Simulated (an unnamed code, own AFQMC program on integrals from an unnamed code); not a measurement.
**InH2+ (singlet): quantum Monte Carlo beside coupled cluster at scale of all distances = 1.759, def2-TZVP**

Aim: compute InH2+ (singlet) with auxiliary-field quantum Monte Carlo on the same integrals as coupled cluster, and set the energies side by side.

Computed with the unnamed code, Gaussian basis, and an in-house AFQMC program on its integrals; all values are calculated. Level: def2-TZVP, frozen cores.

Plan: Full CI; PBE (unrestricted); r2SCAN (unrestricted); CCSD(T) on RHF; PBE0 (unrestricted); B3LYP (unrestricted); wB97M-V (unrestricted); Full CI; B2PLYP (unrestricted); CCSDT(Q) on RHF; UHF; CCSD(T) on UHF; Full CI; Full CI (triplet); CCSDT(Q) on UHF; Phaseless AFQMC, CISD trial on UHF.

1 further run of the same task is left out (it didn't finish).

### Step 1. The system

The geometry derives from a PBE0/def2-TZVP stationary point (not a proven minimum). All distances are scaled together. No spin-orbit coupling is included. Elements past krypton take def2 core potentials.

3 atoms, charge 1, spin multiplicity 1.

Atoms are counted from 1 here; the program's logs count them from 0.

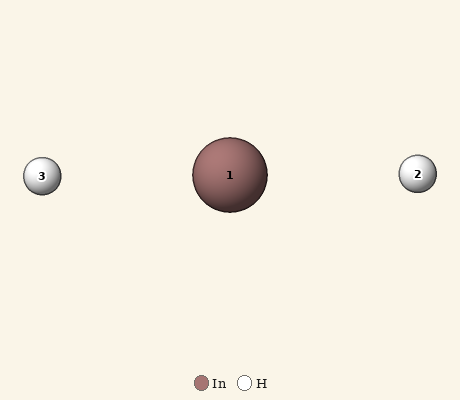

The geometry (indium brown, hydrogen white); atoms are numbered from 1 in the order of the file.

### Step 2. Full CI

Input file in.yaml:

```yaml
crystal:
  periodic: [false, false, false]
  atoms:
    - {symbol: In, position_ang: [0.000000, 0.000000, 0.000000]}
    - {symbol: H, position_ang: [0.000000, 0.000000, -2.929439]}
    - {symbol: H, position_ang: [0.000000, 0.000000, 2.929439]}
basis:
  gaussian: {orbitals: def2-TZVP}
total_charge: 1
correlation: {method: fci, electrons: outside_noble_gas}
```

Started as:

```
> dft run in.yaml --threads 1 --pin off --events-out ev --progress --plain --max-ram 15360MiB --backend cuda --devices 0, --max-vram 18GiB
```

The log of the run:

```text
Functional definition: HF
  name "HF"
  cite "Fock, Z. Phys. 61, 126 (1930) doi:10.1007/BF01340294"
  parent pbe
  exchange = exact_x
  correlation = 0
1004 factors; integrals over basis functions are off by at most 2.0e-7 eV
mean field evaluation 1: about -5166.1782 eV, gradient 4.5e0 eV
mean field evaluation 2: about -5166.1765 eV, gradient 4.4e0 eV
mean field evaluation 4: about -5166.4720 eV, gradient 1.0e0 eV
mean field evaluation 8: about -5166.4964 eV, gradient 1.2e-3 eV
mean field -5166.49640945 eV, -189.8652410701 hartree, gradient 7.0e-6 eV, S^2 0.000000; 0 other end points of the search recorded, 0 dependent functions left out; unrestricted orbitals would lower it
mean field evaluation 16: about -5167.3974 eV, gradient 7.7e0 eV
unrestricted determinant -5170.66787255 eV, -190.0185395115 hartree, S^2 1.0133
9 core orbitals not correlated: weight in the atoms' cores, before any rotation towards them, 1.000 or more for the frozen orbitals, at most 0.000 for the correlated occupied ones
reference -5166.49640945 eV, -189.8652410701 hartree; 2, 2 occupied and 51, 51 virtual orbitals, 1004 factors
state -5171.63976526 eV, -190.0542559098 hartree
Total energy: -5171.63976526 eV, -190.0542559098 hartree
```

Wall time 18 s (1 × NVIDIA H100 80GB HBM3 with 1 thread of AMD EPYC 7R13 (Zen 3), shared host); peak host memory 1.6 GiB.

From the report: 247,528 determinants, symmetry Ag.

### Step 3. PBE (unrestricted)

in.yaml, as its differences from that of step 2:

```diff
@@ -9,2 +9,4 @@
 total_charge: 1
-correlation: {method: fci, electrons: outside_noble_gas}
+magnetization: {spin_polarized: true, initial_magnetization: 0}
+hamiltonian: {xc: {name: PBE}}
+output: {orbitals: {seedname: orbitals}}
```

Started as:

```
> dft run in.yaml --threads 1 --pin off --events-out ev --progress --plain --max-ram 5120MiB --backend cpu
```

The log of the run:

```text
Functional definition: PBE
  name "PBE"
  cite "Perdew, Burke & Ernzerhof, Phys. Rev. Lett. 77, 3865 (1996) doi:10.1103/PhysRevLett.77.3865"
  parent pbe
  parameter kappa = 0.804
  parameter beta = 0.06672455060314922
  exchange = pbe_x(kappa = kappa, mu = beta*pi^2/3)
  correlation = pbe_c(beta = beta)
476 factors; their error is unknown
mean field evaluation 1: about -5193.7793 eV, gradient 3.0e0 eV
mean field evaluation 2: about -5193.7766 eV, gradient 2.8e0 eV
mean field evaluation 4: about -5193.9039 eV, gradient 2.1e-1 eV
mean field evaluation 8: about -5193.9018 eV, gradient 8.8e-3 eV
mean field evaluation 16: about -5195.1824 eV, gradient 1.0e0 eV
mean field evaluation 32: about -5195.2165 eV, gradient 1.2e-5 eV
mean field -5195.21647394 eV, -190.9206839730 hartree, gradient 9.4e-6 eV, S^2 0.980288; 6 other end points of the search recorded, 0 dependent functions left out
reference -5195.21651619 eV, -190.9206855257 hartree; 11, 11 occupied and 51, 51 virtual orbitals, 476 factors
Total energy: -5195.21651619 eV, -190.9206855257 hartree
```

It took 2.4 s on 1 thread of AMD EPYC 7R13 (Zen 3), shared host; peak memory 1.6 GiB.

From the report: ⟨S²⟩ of the determinant 0.980 (pure singlet: 0.00). The determinant is far from a pure spin state, so its energy mixes those of several spin states (harmless only where they are near-degenerate, as at dissociation).

### Step 4. r2SCAN (unrestricted)

in.yaml, as its differences from that of step 3:

```diff
@@ -10,3 +10,2 @@
 magnetization: {spin_polarized: true, initial_magnetization: 0}
-hamiltonian: {xc: {name: PBE}}
-output: {orbitals: {seedname: orbitals}}
+hamiltonian: {xc: {name: r2SCAN}}
```

The command is unchanged.

The log of the run:

```text
Functional definition: r2SCAN
  name "r2SCAN"
  cite "Furness, Kaplan, Ning, Perdew & Sun, J. Phys. Chem. Lett. 11, 8208 (2020) doi:10.1021/acs.jpclett.0c02405"
  cite "Furness, Kaplan, Ning, Perdew & Sun, J. Phys. Chem. Lett. 11, 9248 (2020) doi:10.1021/acs.jpclett.0c03077"
  parent r2scan
  parameter k0 = 0.174
  parameter k1 = 0.065
  parameter a1 = 4.9479
  exchange = r2scan_x(k0 = k0, k1 = k1, a1 = a1)
  correlation = r2scan_c
476 factors; their error is unknown
mean field evaluation 1: about -5195.1682 eV, gradient 2.8e0 eV
mean field evaluation 2: about -5195.1932 eV, gradient 1.9e0 eV
mean field evaluation 4: about -5195.2573 eV, gradient 2.4e-1 eV
mean field evaluation 8: about -5195.2571 eV, gradient 2.1e-3 eV
mean field evaluation 16: about -5196.7303 eV, gradient 1.9e0 eV
mean field evaluation 32: about -5196.9230 eV, gradient 1.2e-4 eV
mean field -5196.92304110 eV, -190.9833991594 hartree, gradient 5.8e-5 eV, S^2 0.983682; 6 other end points of the search recorded, 0 dependent functions left out
reference -5196.92305552 eV, -190.9833996893 hartree; 11, 11 occupied and 51, 51 virtual orbitals, 476 factors
Total energy: -5196.92305552 eV, -190.9833996893 hartree
```

Run time: 4.6 s. Hardware: 1 thread of AMD EPYC 7R13 (Zen 3), shared host; peak memory 1.6 GiB.

From the report: ⟨S²⟩ of the determinant 0.984 (pure singlet: 0.00). The determinant is far from a pure spin state, so its energy mixes those of several spin states (harmless only where they are near-degenerate, as at dissociation).

### Step 5. CCSD(T) on RHF

in.yaml, as its differences from that of step 4:

```diff
@@ -9,3 +9,3 @@
 total_charge: 1
-magnetization: {spin_polarized: true, initial_magnetization: 0}
-hamiltonian: {xc: {name: r2SCAN}}
+magnetization: {spin_polarized: false}
+correlation: {method: ccsd_t, electrons: outside_noble_gas, hamiltonian_folder: ham}
```

Started as:

```
> dft run in.yaml --threads 1 --pin off --events-out ev --progress --plain --max-ram 15360MiB --backend cuda --devices 0, --max-vram 18GiB
```

The log of the run, cut to the lines that bear on the results:

```text
Functional definition: HF
  name "HF"
  cite "Fock, Z. Phys. 61, 126 (1930) doi:10.1007/BF01340294"
  parent pbe
[...]
587 factors; integrals over basis functions are off by at most 5.6e-4 eV
[...]
mean field -5166.49640977 eV, -189.8652410819 hartree, gradient 7.5e-6 eV, S^2 0.000000; 1 other end points of the search recorded, 0 dependent functions left out; unrestricted orbitals would lower it
determinant -5166.49640977 eV, -189.8652410819 hartree, with singles and doubles -5170.54078194 eV, -190.0138690178 hartree
determinant -5163.43679620 eV, -189.7528023572 hartree, with singles and doubles -5170.12432801 eV, -189.9985646184 hartree
determinant -5166.49640977 eV, -189.8652410819 hartree, with singles and doubles -5171.54680752 eV, -190.0508397761 hartree
determinant -5163.43679620 eV, -189.7528023572 hartree, with singles and doubles -5171.60327601 eV, -190.0529149547 hartree
[...]
unrestricted determinant -5170.66787036 eV, -190.0185394312 hartree, S^2 1.0133
9 core orbitals not correlated: weight in the atoms' cores, before any rotation towards them, 1.000 or more for the frozen orbitals, at most 0.000 for the correlated occupied ones
reference -5163.43679620 eV, -189.7528023572 hartree; 2, 2 occupied and 51, 51 virtual orbitals, 587 factors
second order -10.99281770 eV of doubles, -0.00000000 eV of singles
cycle   1  -3.54291501 eV  change    -1.4e0 eV  update   1.9e-1
[...]
cycle  24  -8.16648130 eV  change   -3.0e-7 eV  update   3.8e-8
perturbative correction -0.12780967 eV, -0.0046969188 hartree
WARN: these amplitudes may be one of several solutions (largest doubles amplitude 1.13, level shift 13.96 eV)
Total energy: -5171.73108717 eV, -190.0576119283 hartree
```

Wall time 7.5 s (1 × NVIDIA H100 80GB HBM3 with 1 thread of AMD EPYC 7R13 (Zen 3), shared host); peak host memory 1.6 GiB.

From the report: correlation -8.2943 eV; T1 0.071; largest double amplitude 1.13. The report flags that the cluster equations may have other roots.

This run also writes the integrals to the folder ham.

### Step 6. PBE0 (unrestricted)

in.yaml, as its differences from that of step 5:

```diff
@@ -9,3 +9,4 @@
 total_charge: 1
-magnetization: {spin_polarized: false}
-correlation: {method: ccsd_t, electrons: outside_noble_gas, hamiltonian_folder: ham}
+magnetization: {spin_polarized: true, initial_magnetization: 0}
+hamiltonian: {xc: {name: PBE0}}
+output: {orbitals: {seedname: orbitals}}
```

Started as:

```
> dft run in.yaml --threads 1 --pin off --events-out ev --progress --plain --max-ram 5120MiB --backend cpu
```

The log of the run:

```text
Functional definition: PBE0
  name "PBE0"
  cite "Adamo & Barone, J. Chem. Phys. 110, 6158 (1999) doi:10.1063/1.478522"
  cite "Perdew, Burke & Ernzerhof, Phys. Rev. Lett. 77, 3865 (1996) doi:10.1103/PhysRevLett.77.3865"
  parent pbe
  parameter a = 0.25
  parameter kappa = 0.804
  parameter beta = 0.06672455060314922
  exchange = (1 - a)*pbe_x(kappa = kappa, mu = beta*pi^2/3) + a*exact_x
  correlation = pbe_c(beta = beta)
569 factors; their error is unknown
mean field evaluation 1: about -5192.9914 eV, gradient 2.4e0 eV
mean field evaluation 2: about -5193.0440 eV, gradient 1.2e0 eV
mean field evaluation 4: about -5193.0659 eV, gradient 1.5e-1 eV
mean field evaluation 8: about -5193.1212 eV, gradient 1.1e-2 eV
mean field evaluation 16: about -5194.7300 eV, gradient 2.6e0 eV
mean field evaluation 32: about -5195.1164 eV, gradient 1.2e-4 eV
mean field -5195.11641699 eV, -190.9170069481 hartree, gradient 7.4e-5 eV, S^2 0.990655; 4 other end points of the search recorded, 0 dependent functions left out
reference -5195.11644894 eV, -190.9170081221 hartree; 11, 11 occupied and 51, 51 virtual orbitals, 569 factors
Total energy: -5195.11644894 eV, -190.9170081221 hartree
```

Wall time 2 s (1 thread of AMD EPYC 7R13 (Zen 3), shared host); peak memory 1.6 GiB.

From the report: ⟨S²⟩ of the determinant 0.991 (pure singlet: 0.00). The determinant is far from a pure spin state, so its energy mixes those of several spin states (harmless only where they are near-degenerate, as at dissociation).

### Step 7. B3LYP (unrestricted)

in.yaml, as its differences from that of step 6:

```diff
@@ -10,3 +10,2 @@
 magnetization: {spin_polarized: true, initial_magnetization: 0}
-hamiltonian: {xc: {name: PBE0}}
-output: {orbitals: {seedname: orbitals}}
+hamiltonian: {xc: {name: B3LYP}}
```

Launched as before.

The log of the run, cut to the lines that bear on the results:

```text
Functional definition: B3LYP
  name "B3LYP"
  cite "Stephens, Devlin, Chabalowski & Frisch, J. Phys. Chem. 98, 11623 (1994) doi:10.1021/j100096a001"
  cite "Becke, Phys. Rev. A 38, 3098 (1988) doi:10.1103/PhysRevA.38.3098"
  cite "Lee, Yang & Parr, Phys. Rev. B 37, 785 (1988) doi:10.1103/PhysRevB.37.785"
  cite "Vosko, Wilk & Nusair, Can. J. Phys. 58, 1200 (1980) doi:10.1139/p80-159"
[...]
553 factors; their error is unknown
[...]
mean field -5197.15663940 eV, -190.9919837386 hartree, gradient 3.5e-6 eV, S^2 0.982416; 4 other end points of the search recorded, 0 dependent functions left out
reference -5197.15687287 eV, -190.9919923185 hartree; 11, 11 occupied and 51, 51 virtual orbitals, 553 factors
Total energy: -5197.15687287 eV, -190.9919923185 hartree
```

It took 2.2 s on 1 thread of AMD EPYC 7R13 (Zen 3), shared host; peak memory 1.6 GiB.

From the report: ⟨S²⟩ of the determinant 0.982 (pure singlet: 0.00). The determinant is far from a pure spin state, so its energy mixes those of several spin states (harmless only where they are near-degenerate, as at dissociation).

### Step 8. wB97M-V (unrestricted)

in.yaml, as its differences from that of step 7:

```diff
@@ -10,2 +10,3 @@
 magnetization: {spin_polarized: true, initial_magnetization: 0}
-hamiltonian: {xc: {name: B3LYP}}
+hamiltonian: {xc: {name: wB97M-V}}
+output: {orbitals: {seedname: orbitals}}
```

Same command.

The log of the run, cut to the lines that bear on the results:

```text
Functional definition: wB97M-V
  name "wB97M-V"
  cite "Mardirossian & Head-Gordon, J. Chem. Phys. 144, 214110 (2016) doi:10.1063/1.4952647"
  cite "Becke, J. Chem. Phys. 107, 8554 (1997) doi:10.1063/1.475007"
  cite "Vydrov & Van Voorhis, J. Chem. Phys. 133, 244103 (2010) doi:10.1063/1.3521275"
  # Of w^i u^j: cxij and so on, Table III.
[...]
  gx(w, u) = 1 - cx + cx01*u + cx10*w
  gss(w, u) = css00 + css04*u^4 + css10*w + css20*w^2 + css43*w^4*u^3
  gos(w, u) = cos00 + cos10*w + (cos20 + cos21*u)*w^2 + (cos60 + cos61*u)*w^6
[...]
      + integral(e_c_pw_mod_opposite_spin*gos(b97_w_opposite, b97_u_opposite)) + vv10(b, c)
512 factors; their error is unknown
129 factors; integrals over basis functions are off by at most 7.4e-5 eV
[...]
mean field -5193.25640806 eV, -190.8486528805 hartree, gradient 2.3e-5 eV, S^2 0.992778; 4 other end points of the search recorded, 0 dependent functions left out
reference -5193.25644900 eV, -190.8486543853 hartree; 11, 11 occupied and 51, 51 virtual orbitals, 512 factors
Total energy: -5193.25644900 eV, -190.8486543853 hartree
```

It took 9.5 s on 1 thread of AMD EPYC 7R13 (Zen 3), shared host; peak memory 1.6 GiB.

From the report: ⟨S²⟩ of the determinant 0.993 (pure singlet: 0.00). The determinant is far from a pure spin state, so its energy mixes those of several spin states (harmless only where they are near-degenerate, as at dissociation).

### Step 9. Full CI

Input file in.yaml:

```yaml
hamiltonian:
  integrals:
    folder: ../ham
correlation: {method: fci}
```

Started as:

```
> dft run in.yaml --threads 1 --pin off --events-out ev --progress --plain --max-ram 15360MiB --backend cuda --devices 0, --max-vram 18GiB
```

The log of the run:

```text
Functional definition: HF
  name "HF"
  cite "Fock, Z. Phys. 61, 126 (1930) doi:10.1007/BF01340294"
  parent pbe
  exchange = exact_x
  correlation = 0
reference -5163.43679620 eV, -189.7528023572 hartree; 2, 2 occupied and 51, 51 virtual orbitals, 587 factors
state -5171.65061347 eV, -190.0546545742 hartree
Total energy: -5171.65061347 eV, -190.0546545742 hartree
```

Wall time 15 s (1 × NVIDIA H100 80GB HBM3 with 1 thread of AMD EPYC 7R13 (Zen 3), shared host); peak host memory 1.6 GiB.

From the report: 247,528 determinants.

### Step 10. B2PLYP (unrestricted)

Input file in.yaml:

```yaml
crystal:
  periodic: [false, false, false]
  atoms:
    - {symbol: In, position_ang: [0.000000, 0.000000, 0.000000]}
    - {symbol: H, position_ang: [0.000000, 0.000000, -2.929439]}
    - {symbol: H, position_ang: [0.000000, 0.000000, 2.929439]}
basis:
  gaussian: {orbitals: def2-TZVP}
total_charge: 1
magnetization: {spin_polarized: true, initial_magnetization: 0}
hamiltonian: {xc: {name: B2PLYP}}
correlation: {electrons: outside_noble_gas}
```

Started as:

```
> dft run in.yaml --threads 1 --pin off --events-out ev --progress --plain --max-ram 5120MiB --backend cpu
```

The log of the run, cut to the lines that bear on the results:

```text
Functional definition: B2PLYP
  name "B2PLYP"
  cite "Grimme, J. Chem. Phys. 124, 034108 (2006) doi:10.1063/1.2148954"
  cite "Becke, Phys. Rev. A 38, 3098 (1988) doi:10.1103/PhysRevA.38.3098"
  cite "Lee, Yang & Parr, Phys. Rev. B 37, 785 (1988) doi:10.1103/PhysRevB.37.785"
[...]
587 factors; integrals over basis functions are off by at most 5.6e-4 eV
[...]
mean field -5187.17912796 eV, -190.6253169563 hartree, gradient 2.0e-6 eV, S^2 0.997750; 4 other end points of the search recorded, 0 dependent functions left out
9 core orbitals not correlated: weight in the atoms' cores, before any rotation towards them, 1.000 or more for the frozen orbitals, at most 0.000 for the correlated occupied ones
reference -5187.17927687 eV, -190.6253224285 hartree; 2, 2 occupied and 51, 51 virtual orbitals, 587 factors
second order -0.87508239 eV of doubles, -0.00000000 eV of singles
Total energy: -5187.41554911 eV, -190.6340052734 hartree
```

Wall time 2.8 s (1 thread of AMD EPYC 7R13 (Zen 3), shared host); peak memory 1.6 GiB.

From the report: ⟨S²⟩ of the determinant 0.998 (pure singlet: 0.00). The determinant is far from a pure spin state, so its energy mixes those of several spin states (harmless only where they are near-degenerate, as at dissociation).

### Step 11. CCSDT(Q) on RHF

in.yaml, as its differences from that of step 10:

```diff
@@ -9,4 +9,3 @@
 total_charge: 1
-magnetization: {spin_polarized: true, initial_magnetization: 0}
-hamiltonian: {xc: {name: B2PLYP}}
-correlation: {electrons: outside_noble_gas}
+magnetization: {spin_polarized: false}
+correlation: {method: ccsdt_q, electrons: outside_noble_gas}
```

Started as:

```
> dft run in.yaml --threads 1 --pin off --events-out ev --progress --plain --max-ram 15360MiB --backend cuda --devices 0, --max-vram 18GiB
```

The log of the run, cut to the lines that bear on the results:

```text
Functional definition: HF
  name "HF"
  cite "Fock, Z. Phys. 61, 126 (1930) doi:10.1007/BF01340294"
  parent pbe
[...]
1004 factors; integrals over basis functions are off by at most 2.0e-7 eV
[...]
mean field -5166.49640945 eV, -189.8652410701 hartree, gradient 7.0e-6 eV, S^2 0.000000; 1 other end points of the search recorded, 0 dependent functions left out; unrestricted orbitals would lower it
determinant -5166.49640945 eV, -189.8652410701 hartree, with singles and doubles -5170.54078695 eV, -190.0138692019 hartree
determinant -5163.43679770 eV, -189.7528024123 hartree, with singles and doubles -5170.12432742 eV, -189.9985645967 hartree
determinant -5166.49640945 eV, -189.8652410701 hartree, with singles and doubles -5171.54681602 eV, -190.0508400884 hartree
determinant -5163.43679770 eV, -189.7528024123 hartree, with singles and doubles -5171.60327331 eV, -190.0529148554 hartree
[...]
unrestricted determinant -5170.66787257 eV, -190.0185395123 hartree, S^2 1.0133
9 core orbitals not correlated: weight in the atoms' cores, before any rotation towards them, 1.000 or more for the frozen orbitals, at most 0.000 for the correlated occupied ones
reference -5163.43679770 eV, -189.7528024123 hartree; 2, 2 occupied and 51, 51 virtual orbitals, 1004 factors
second order -10.99283002 eV of doubles, -0.00000000 eV of singles
cycle   1  -3.54291871 eV  change    -1.4e0 eV  update   1.9e-1
[...]
cycle  25  -8.22292682 eV  change    5.0e-8 eV  update   2.3e-8
perturbative correction 0.01784768 eV, 0.0006558903 hartree
WARN: these amplitudes may be one of several solutions (largest doubles amplitude 1.16, level shift 13.96 eV)
Total energy: -5171.64187684 eV, -190.0543335090 hartree
```

Wall time 11 s (1 × NVIDIA H100 80GB HBM3 with 1 thread of AMD EPYC 7R13 (Zen 3), shared host); peak host memory 1.6 GiB.

From the report: correlation -8.2051 eV; T1 0.071; largest double amplitude 1.16. The report flags that the cluster equations may have other roots.

### Step 12. UHF

in.yaml, as its differences from that of step 11:

```diff
@@ -9,3 +9,4 @@
 total_charge: 1
-magnetization: {spin_polarized: false}
-correlation: {method: ccsdt_q, electrons: outside_noble_gas}
+magnetization: {spin_polarized: true, initial_magnetization: 0}
+hamiltonian: {xc: hf}
+output: {orbitals: {seedname: orbitals}}
```

Same command.

The log of the run:

```text
Functional definition: HF
  name "HF"
  cite "Fock, Z. Phys. 61, 126 (1930) doi:10.1007/BF01340294"
  parent pbe
  exchange = exact_x
  correlation = 0
632 factors; their error is unknown
mean field evaluation 1: about -5165.9638 eV, gradient 3.1e0 eV
mean field evaluation 2: about -5166.1997 eV, gradient 1.4e0 eV
mean field evaluation 4: about -5166.2867 eV, gradient 1.8e-1 eV
mean field evaluation 8: about -5166.4962 eV, gradient 3.8e-2 eV
mean field evaluation 16: about -5169.5088 eV, gradient 4.8e0 eV
mean field evaluation 32: about -5170.4405 eV, gradient 6.3e-2 eV
mean field -5170.66764943 eV, -190.0185313120 hartree, gradient 2.6e-5 eV, S^2 1.013267; 3 other end points of the search recorded, 0 dependent functions left out
reference -5170.66764943 eV, -190.0185313120 hartree; 11, 11 occupied and 51, 51 virtual orbitals, 632 factors
Total energy: -5170.66764943 eV, -190.0185313120 hartree
```

Run time: 5.5 s. Hardware: 1 × NVIDIA H100 80GB HBM3 with 1 thread of AMD EPYC 7R13 (Zen 3), shared host; peak host memory 1.6 GiB.

From the report: ⟨S²⟩ of the determinant 1.013 (pure singlet: 0.00). The determinant is far from a pure spin state, so its energy mixes those of several spin states (harmless only where they are near-degenerate, as at dissociation).

(Continued in part 2 of 2.)
